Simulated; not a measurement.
**Run report: Ti, single-point calculation**

- system: Ti (1 atom in the cell)
- method: DFT, PBE, plane waves, PAW, no spin polarisation

The structure derives from an entry of the Crystallography Open Database. Figures and captions count atoms from 1; the log counts them from 0 in places.

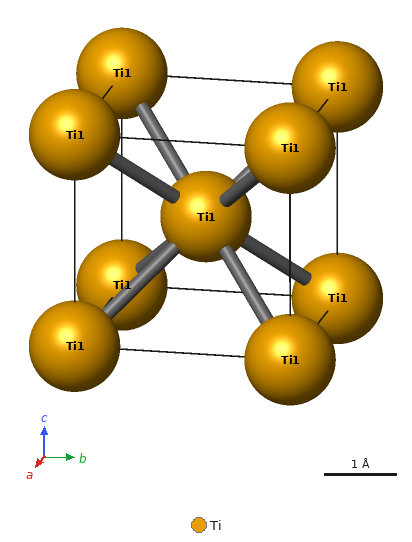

The structure (ball-and-stick view of the cell 2 times as large as that of the calculation, set on its symmetry axes, seen at an oblique angle; atoms are numbered from 1 in the order of the input). Near neighbours in the crystal (not all of them lie inside the picture): Ti has 8 Ti at 2.66 Å.

## Summary

```tsv
quantity	value
outcome	converged
space group (tolerance 0.01 Å)	Im-3m (229)
electrons treated	12
free energy	−2499.3689 eV
Fermi energy	16.226 eV
gap on the k-point mesh	none (metallic)
pressure	25.25 GPa
largest force (length of the vector)	under 0.001 eV/Å
hardware	1 thread of Intel Xeon @ 2.70GHz, 189 GiB of memory available, shared host
wall time	2 s
peak memory	0.31 GiB
```

Settings chosen away from the usual ones: kpoints.mp_grid.grid set to [16, 16, 16] (from [20, 20, 20]). These settings are looser than, or depart from, a standard set-up, so the numbers are not reference values for this system.

## The input
```yaml
crystal:
  lattice:
    - [-1.5345411126, 1.5345411126, 1.5345411126]
    - [1.5345411126, -1.5345411126, 1.5345411126]
    - [1.5345411126, 1.5345411126, -1.5345411126]
  atoms:
    - { symbol: Ti, position: [0.0, 0.0, 0.0] }
basis:
  ecutwfc: 420
kpoints:
  mp_grid: { grid: [16, 16, 16] }
hamiltonian:
  xc: pbe
scf:
  occupations: { method: gaussian, width: 0.1 }
output:
  forces: true
  eigenvalues: true
  stress: true
```

Run as:
```bash
dft run input.yaml --threads 1 --pin off --max-ram 2560MiB --backend cpu --events-out ev --progress --plain --runs-dir out
```

## What the program printed
```
Engine: dft, x86_64-unknown-linux-gnu
Pseudopotentials: kind: paw
Pseudopotential: Ti, paw, valence charge 12, recommended cutoff 420 eV (normal), Ti.paw
Functional definition: PBE
  parameter kappa = 0.804
  parameter beta = 0.06672455060314922
  exchange = pbe_x(kappa = kappa, mu = beta*pi^2/3)
  correlation = pbe_c(beta = beta)
Crystal: 1 atoms, lattice volume = 14.454 Å³
Basis set: ecut = 420 eV, 321 PW (Γ), exchange–correlation on 36×36×36 points (8 copies of the dense FFT grid, shifted against one another)
Bands: 10, of which v1, the nominal top of the filled ones, is band 6 counted from 1 (5 counted from 0)
Symmetry: 48 space group operations
Space group: Im-3m (ITA 229), of the structure as read, at distance tolerance 2.4e-5 Å
k-points: 145 of 4096
Non-local potential: Ti, projectors of the file, l = 0: 3, l = 1: 2, l = 2: 3, l = 3: 1
PAW form: soft (Blöchl's): semilocal exchange-correlation on the pseudo side does not see the compensation charge
PAW one-centre angular grid: Ti, 590 points (default); XC on 64 Gauss nodes
Initial density: superposition of atomic densities (neutral atoms: chi_scale 0, normalization atom), corrected by the library's trained network
Initial wavefunctions: pseudopotential atomic-orbital guess
Functional: x = pbe(κ = 0.804, μ = 0.2195149727645171), c = pbe(β = 0.06672455060314922)
SCF iter   1: F=—  HF=-2499.368990 eV  |F-HF|=—  |Δ(HF+E_count)|=         —  Δρ=2.09e-3  dr2=1.78e-4  ethr=1.77e-3  ⟨swp⟩=4.4  Hψ=7579  notcnv=0
preconditioner: auto → none  [metal: Δε(μ)=0.009 eV  Ē_g=4.948 eV  σ=0.100 eV  W_gap=0.05  n_scr=0 (ndim 8)  ℏωp=19.5 eV  f_vac=0.000  D(μ)=1.68/eV (n_scr^D=18)]
SCF iter   2: F=—  HF=-2499.368848 eV  |F-HF|=—  |Δ(HF+E_count)|=   1.42e-4  Δρ=1.02e-3  dr2=2.52e-5  ethr=1.48e-6  ⟨swp⟩=2.7  Hψ=3446  notcnv=0
SCF iter   3: F=—  HF=-2499.368871 eV  |F-HF|=—  |Δ(HF+E_count)|=   2.27e-5  Δρ=4.04e-4  dr2=6.93e-6  ethr=2.10e-7  ⟨swp⟩=2.1  Hψ=2094  notcnv=0
iter 4 did not close the SCF: its close was put off for the readings that it lacked (scf_convergence_deferred on its scf_iter line)
SCF iter   4: F=-2499.368874 eV  HF=-2499.368874 eV  |F-HF|=1.68e-8  |Δ(HF+E_count)|=   3.15e-6  Δρ=2.40e-5  dr2=4.33e-8  ethr=5.78e-8  ⟨swp⟩=2.0  Hψ=1766  notcnv=0
iter 5 did not close the SCF: its close was put off for the readings that it lacked (scf_convergence_deferred on its scf_iter line)
SCF iter   5: F=-2499.368874 eV  HF=-2499.368874 eV  |F-HF|=1.90e-10  |Δ(HF+E_count)|=   3.43e-9  Δρ=3.20e-6  dr2=6.15e-10  ethr=3.61e-10  ⟨swp⟩=2.8  Hψ=2317  notcnv=0
SCF iter   6: F=-2499.368874 eV  HF=-2499.368874 eV  |F-HF|=4.46e-11  |Δ(HF+E_count)|=  2.96e-10  Δρ=6.57e-7  dr2=6.10e-11  ethr=5.12e-12  ⟨swp⟩=1.2  Hψ=4369  notcnv=0
SCF 1 converged in 6 iterations: F = -2499.368874 eV  dr2 = 6.10e-11
  greatest PAW one-centre occupation: 0.999 electrons in one spin orbital (limit 2), on the Ti atom at site 0 (counted from 0), in its partial waves of l = 0
SCF converged after 6 iterations
Free energy (F): -2499.368874 eV
Harris-Foulkes:  -2499.368874 eV  (|F-HF|=4.46e-11)
Internal energy: -2499.360482 eV  (E = F + TS)
E sigma→0 (E₀):  -2499.364678 eV
Entropy (-TS):   -0.008391 eV (-8.391 meV/atom)
Fermi energy:    16.226320 eV
--- Per-component energies (eV) ---
  E_band       = -116.906540
  E_kinetic    = 278.164470
  E_local      = -711.613788  (includes V_loc(G=0)·N_el)
  E_nonlocal   = 9.120814
  E_hartree    = 302.192281
  E_xc         = -99.065938
  E_vxc        = -124.119615  (∫ρ·V_xc dr)
  E_paw        = -1048.779732  (= ΣΔE_a)
  E_vpaw       = -172.843369  (= ΣTr[D̂ρ^β])
  E_aug_tail   = 0.000121  (compensation charges beyond the density's cutoff)
  E_ewald      = -1229.378710
  E_smearing   = -0.008391  (= −TS)
  E_closure    = 0.000000  (closes the sum)
  Σ components = -2499.368874   (vs F -2499.368874, Δ=0.00e0)
--- Forces (eV/Å), atoms counted from 1 ---
  atom   1  Ti    -0.00000000    -0.00000000    -0.00000000
  max |Σ_I F_I| component: 2.26e-32 eV/Å
--- Stress (GPa, compression-positive) ---
       25.252731       0.000000       0.000000
       -0.000000      25.252731      -0.000000
        0.000000      -0.000000      25.252731
  P = ⅓ Tr σ = 25.2527 GPa (252.527 kbar)
--- Band table (eV; the first three rows and the last of 145) ---
  k-point 0: bands = ["-39.9313", "-15.5174", "-15.5174", "-15.5174", "10.0139", "17.3643", "17.3643", "17.3643", "19.5650", "19.5650"]
  k-point 1: bands = ["-39.9211", "-15.5661", "-15.5317", "-15.5179", "10.1734", "17.2839", "17.3422", "17.4889", "19.4662", "19.5694"]
  k-point 2: bands = ["-39.8918", "-15.7033", "-15.5721", "-15.5193", "10.6323", "17.0620", "17.2393", "17.8534", "19.2638", "19.5869"]
  k-point 144: bands = ["-39.4719", "-16.3191", "-16.3191", "-16.3191", "13.4033", "13.4033", "21.1260", "21.1260", "21.1260", "26.2571"]
```
